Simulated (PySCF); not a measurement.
# C2H4 (ethene): RPA@PBE/def2-TZVP

Aim: the vertical singlet–triplet gap of C2H4 (ethene) at RPA@PBE/def2-TZVP, from 2 runs. 

The calculation is run with PySCF 2.14.0.

**Experimental background.**

Ethylene is a planar molecule of D₂h symmetry, its two CH₂ groups joined by a σ and a π bond, and the spin–spin couplings map this framework. They were measured by ¹³C NMR on gaseous, doubly enriched ¹³C₂H₄ at room temperature and extrapolated to zero density. The one-bond couplings are ¹J(C,C) = 67.92 ± 0.02 Hz and ¹J(C,H) = 156.03 ± 0.02 Hz, and ²J(C,H) is −2.55 Hz [1]. Between protons the coupling is 2.53 Hz within a CH₂ group, 11.81 Hz cis and 19.18 Hz trans across the double bond, each ± 0.02 Hz [1]. The absolute shieldings of the isolated molecule, referenced to external liquid TMS, are 64.367 ± 0.003 ppm for ¹³C and 25.462 ± 0.002 ppm for ¹H [1].

The molecular symmetry divides the vibrations into infrared-active and infrared-inactive sets. Gas-phase fundamentals quoted from earlier work include the active modes ν₇ (CH₂ wag) at 949.3, ν₁₂ (CH₂ scissoring) at 1443.5, ν₁₁ (CH stretch) at 2988.7 and ν₉ (CH stretch) at 3105.5 cm⁻¹, and the inactive ν₈ at 943 and ν₃ (scissoring) at 1342 cm⁻¹ [4]. Anharmonicity is decisive for the CH stretches, whose harmonic wavenumbers lie higher by roughly 150 cm⁻¹.

Condensed surroundings move these bands unevenly. For ethylene held in a type I clathrate hydrate at 6 K, tentative assignments put ν₇ at 949.54, a component of ν₁₂ at 1434.79, ν₁₁ at 2974.33 and ν₉ at 3090.16 cm⁻¹ [4]. The wag is thus almost unmoved, while the CH stretches fall by 14–15 cm⁻¹. Bands tentatively given to ν₈ (937.25), ν₄ (1023.79), ν₆ (1222.66) and ν₃ (1338.13 cm⁻¹) also appear there [4], presumably because the water cage lowers the symmetry. Ethylene formed by adding hydrogen atoms to C₂H₂ ice at 10 K shows ν₇ at 956 and ν₁₂ at 1437 cm⁻¹ in reflection–absorption spectra [3]; the wag is here about 7 cm⁻¹ above its gas value.

Ethylene gas flowing in argon over activated carbon gave bands at 950, 1420, 2970 and 3129 cm⁻¹ [5]. The first agrees with ν₇. The others lie 19–24 cm⁻¹ from the nearest infrared-active gas-phase fundamentals listed here, possibly because they mark maxima of rotational envelopes, and are doubtful as band origins.

The π electrons give rise to the first strong absorption in the vacuum ultraviolet. At 1 mbar, ethylene gas shows a doublet with peaks at 172.8 and 174.1 nm [6], or 7.1–7.2 eV. The peaks stand on a continuum, and added argon shifts them to the red [6]. They fall where the π→3s Rydberg transition is known to begin, overlapping the broad π→π* band, so neither is a vertical π→π* energy.

Although it has no dipole moment, the neutral molecule binds a positron: resonant annihilation in low-pressure gas gives a binding energy of 20 ± 10 meV, the wide error bar reflecting additional uncertainties in the measurement [2].

Sources

[1] "Gas-Phase Studies of NMR Shielding and Indirect Spin–Spin Coupling in 13C-Enriched Ethane and Ethylene" (2024, doi:10.3390/molecules29184460)
[2] "Effect of chlorination on positron binding to hydrocarbons: experiment and theory" (2021, arXiv:2104.05338)
[3] "Formation of complex molecules in translucent clouds: Acetaldehyde, vinyl alcohol, ketene, and ethanol via nonenergetic processing of C2H2 ice" (2020, arXiv:2002.06971)
[4] "Infrared spectroscopy of clathrate hydrates for planetary science: the ethylene case" (2021, arXiv:2104.07107)
[5] "Ethylene Elimination Using Activated Carbons Obtained from Baru (Dipteryx alata vog.) Waste and Impregnated with Copper Oxide" (2024, doi:10.3390/molecules29122717)
[6] "Absorption spectroscopy of xenon and ethylene-noble gas mixtures at high pressure: Towards Bose-Einstein condensation of vacuum ultraviolet photons" (2016, arXiv:1608.00502)

This is context; the session makes no direct comparison.

## (1) The molecule

C2H4: 6 atoms, total charge 0, spin state singlet. As SMILES, `C=C`. The coordinates come from a GFN2-xTB relaxation.

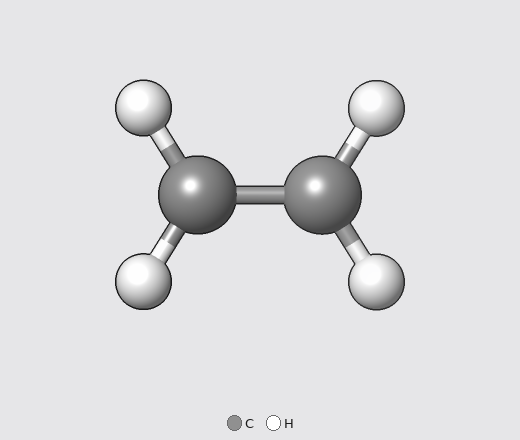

The structure, seen from a chosen angle (carbon grey, hydrogen white).

## (2) A single-point energy at RPA@PBE/def2-TZVP

File calc.py:

```python
from pyscf import gto, dft
from pyscf.gw.rpa import RPA

molecule = gto.M(
    atom='''
C     -0.164179    -1.203359    -0.268757
C      0.163745     1.203226     0.268643
H      0.058922    -2.662643     1.134592
H     -0.673196    -1.832751    -2.137715
H     -0.055274     2.662775    -1.135007
H      0.669984     1.832751     2.138263
''',
    unit='bohr',
    spin=0,
    basis='def2-tzvp',
    verbose=3,
    max_memory=1860,
)

calc0 = dft.RKS(molecule, xc='pbe')
calc0.conv_tol = 1e-10
calc0.grids.level = 5
calc0.kernel()
if not calc0.converged:
    calc0 = calc0.newton().run(calc0.mo_coeff, calc0.mo_occ)

rpa = RPA(calc0, frozen=2)
rpa.kernel()
e_exx = calc0.to_hf().energy_tot(calc0.make_rdm1())
e_tot = e_exx + rpa.e_corr
print('Final energy', e_tot)
```

Command:

```bash
$ OMP_NUM_THREADS=1 python calc.py
```

Output:

```text
converged SCF energy = -78.4995465580262
E(RPA) = -78.5998959525378  E_corr = -0.551342133061517  E_hf = -78.0485538194763
Final energy -78.59989171983675
```

Wall time 8.1 s (1 thread of Arm Neoverse V2, shared host); peak memory 0.41 GiB.

## (3) The triplet

File calc.py:

```python
from pyscf import gto, dft
from pyscf.gw.urpa import URPA

mol = gto.M(
    atom='''
C     -0.164179    -1.203359    -0.268757
C      0.163745     1.203226     0.268643
H      0.058922    -2.662643     1.134592
H     -0.673196    -1.832751    -2.137715
H     -0.055274     2.662775    -1.135007
H      0.669984     1.832751     2.138263
''',
    unit='bohr',
    verbose=4,
    max_memory=1860,
    basis='def2-tzvp',
    spin=2,
)

calc0 = dft.UKS(mol)
calc0.xc = 'pbe'
calc0.conv_tol = 1e-10
calc0.grids.level = 5
calc0.kernel()
if not calc0.converged:
    calc0 = calc0.newton().run(calc0.mo_coeff, calc0.mo_occ)

rpa = URPA(calc0, frozen=2)
rpa.kernel()
e_exx = calc0.to_hf().energy_tot(calc0.make_rdm1())
e_tot = e_exx + rpa.e_corr
print('E = %.10f Eh' % e_tot)
```

Command:

```bash
$ OMP_NUM_THREADS=1 python calc.py
```

Output:

```text
PySCF version 2.14.0

[INPUT] num. atoms = 6
[INPUT] num. electrons = 16
[INPUT] charge = 0
[INPUT] spin (= nelec alpha-beta = 2S) = 2
[INPUT] symmetry False subgroup None
[INPUT] Mole.unit = bohr
[INPUT] Symbol           X                Y                Z      unit          X                Y                Z       unit  Magmom
[INPUT]  1 C     -0.086879785312  -0.636790159355  -0.142220079675 AA   -0.164179000000  -1.203359000000  -0.268757000000 Bohr   0.0
[INPUT]  2 C      0.086650122402   0.636719778786   0.142159753473 AA    0.163745000000   1.203226000000   0.268643000000 Bohr   0.0
[INPUT]  3 H      0.031180179622  -1.409009996416   0.600400230092 AA    0.058922000000  -2.662643000000   1.134592000000 Bohr   0.0
[INPUT]  4 H     -0.356239981683  -0.969850062491  -1.131230061442 AA   -0.673196000000  -1.832751000000  -2.137715000000 Bohr   0.0
[INPUT]  5 H     -0.029249741156   1.409079847808  -0.600619838635 AA   -0.055274000000   2.662775000000  -1.135007000000 Bohr   0.0
[INPUT]  6 H      0.354540264481   0.969850062491   1.131520050553 AA    0.669984000000   1.832751000000   2.138263000000 Bohr   0.0

nuclear repulsion = 33.6658499740406
number of shells = 38
number of NR pGTOs = 124
number of NR cGTOs = 86
basis = def2-tzvp
ecp = {}

******** <class 'pyscf.dft.uks.UKS'> ********
method = UKS
initial guess = minao
damping factor = 0
level_shift factor = 0
DIIS = <class 'pyscf.scf.diis.CDIIS'>
diis_start_cycle = 1
diis_space = 8
diis_damp = 0
SCF conv_tol = 1e-10
SCF conv_tol_grad = None
SCF max_cycles = 50
direct_scf = True
direct_scf_tol = 1e-13
number electrons alpha = 9  beta = 7
XC library pyscf.dft.libxc version 7.0.0
    S. Lehtola, C. Steigemann, M. J.T. Oliveira, and M. A.L. Marques.,  SoftwareX 7, 1–5 (2018)
XC functionals = pbe
    J. P. Perdew, K. Burke, and M. Ernzerhof.,  Phys. Rev. Lett. 77, 3865 (1996)
    J. P. Perdew, K. Burke, and M. Ernzerhof.,  Phys. Rev. Lett. 78, 1396 (1997)
    J. P. Perdew, K. Burke, and M. Ernzerhof.,  Phys. Rev. Lett. 77, 3865 (1996)
    J. P. Perdew, K. Burke, and M. Ernzerhof.,  Phys. Rev. Lett. 78, 1396 (1997)
radial grids:
    Treutler-Ahlrichs [JCP 102, 346 (1995); DOI:10.1063/1.469408] (M4) radial grids

becke partition: Becke, JCP 88, 2547 (1988); DOI:10.1063/1.454033
pruning grids: <function nwchem_prune>
grids dens level: 5
symmetrized grids: False
atomic radii adjust function: <function treutler_atomic_radii_adjust>
small_rho_cutoff = 0
Set gradient conv threshold to 1e-05
tot grids = 180120
init E= -78.4698178016239
[... the frontier-level lines of each cycle are left out ...]


cycle= 1 E= -78.2928538427235  delta_E= 0.177  |g|= 0.256  |ddm|= 1.34


cycle= 2 E= -78.2632709604723  delta_E= 0.0296  |g|= 0.342  |ddm|= 0.646


cycle= 3 E= -78.3286301118065  delta_E= -0.0654  |g|= 0.0266  |ddm|= 0.474


cycle= 4 E= -78.328991877903  delta_E= -0.000362  |g|= 0.00576  |ddm|= 0.0283


cycle= 5 E= -78.3290104397905  delta_E= -1.86e-05  |g|= 0.000717  |ddm|= 0.00542


cycle= 6 E= -78.3290108709219  delta_E= -4.31e-07  |g|= 0.000128  |ddm|= 0.00101


cycle= 7 E= -78.3290108894661  delta_E= -1.85e-08  |g|= 1.62e-05  |ddm|= 0.000223


cycle= 8 E= -78.3290108897162  delta_E= -2.5e-10  |g|= 2.68e-06  |ddm|= 2.75e-05


cycle= 9 E= -78.3290108897181  delta_E= -1.86e-12  |g|= 1.89e-06  |ddm|= 3.71e-06


Extra cycle  E= -78.3290108897185  delta_E= -3.84e-13  |g|= 2.25e-06  |ddm|= 2.8e-06
converged SCF energy = -78.3290108897185  <S^2> = 2.006444  2S+1 = 3.0042929

******** <class 'pyscf.gw.urpa.URPA'> ********
nocc = (np.int64(7), np.int64(5)), nmo = (84, 84)
frozen orbitals 2
mem_avail = 1631.82  mem_blk = 0.06  auxlen = 212

******** <class 'pyscf.df.df.DF'> ********
auxbasis = auxmol.basis = {'H': 'def2-tzvp-ri', 'C': 'def2-tzvp-ri'}
Lowest orbital energy difference: ( 1.2632e-01,  1.0484e-01)
E(URPA) = -78.4262479143932  E_corr = -0.504502020428024  E_hf = -77.9217458939651
E = -78.4262533913 Eh
```

Wall time 14 s (1 thread of Arm Neoverse V2, shared host); peak memory 0.42 GiB.

## (4) Summary of results

At RPA@PBE/def2-TZVP, 2 core orbitals frozen:

| quantity | value |
| --- | --- |
| singlet: total energy | -78.59989 Eh |
| singlet: dipole moment (PBE Kohn–Sham density) | 0.00 D |
| singlet: HOMO energy (PBE Kohn–Sham orbitals) | -6.79 eV |
| singlet: LUMO energy (PBE Kohn–Sham orbitals) | -0.90 eV |
| singlet: HOMO–LUMO gap (PBE Kohn–Sham orbitals) | 5.89 eV |
| singlet: RPA correlation energy (valence) | -551.3 mEh |
| triplet: total energy | -78.42625 Eh |
| triplet: dipole moment (PBE Kohn–Sham density) | 0.00 D |
| triplet: HOMO energy (PBE Kohn–Sham orbitals) (highest over α and β) | -2.26 eV |
| triplet: RPA correlation energy (valence) | -504.5 mEh |
| triplet: ⟨S²⟩ | 2.006 |
| vertical energy of the triplet above the singlet | 4.725 eV |

**Reading.** At this shape the triplet lies 4.72 eV (109 kcal/mol) above the singlet. Mulliken charges (singlet) of the mean-field density run from -0.23 on C1 to +0.12 on H3; they depend strongly on the basis.
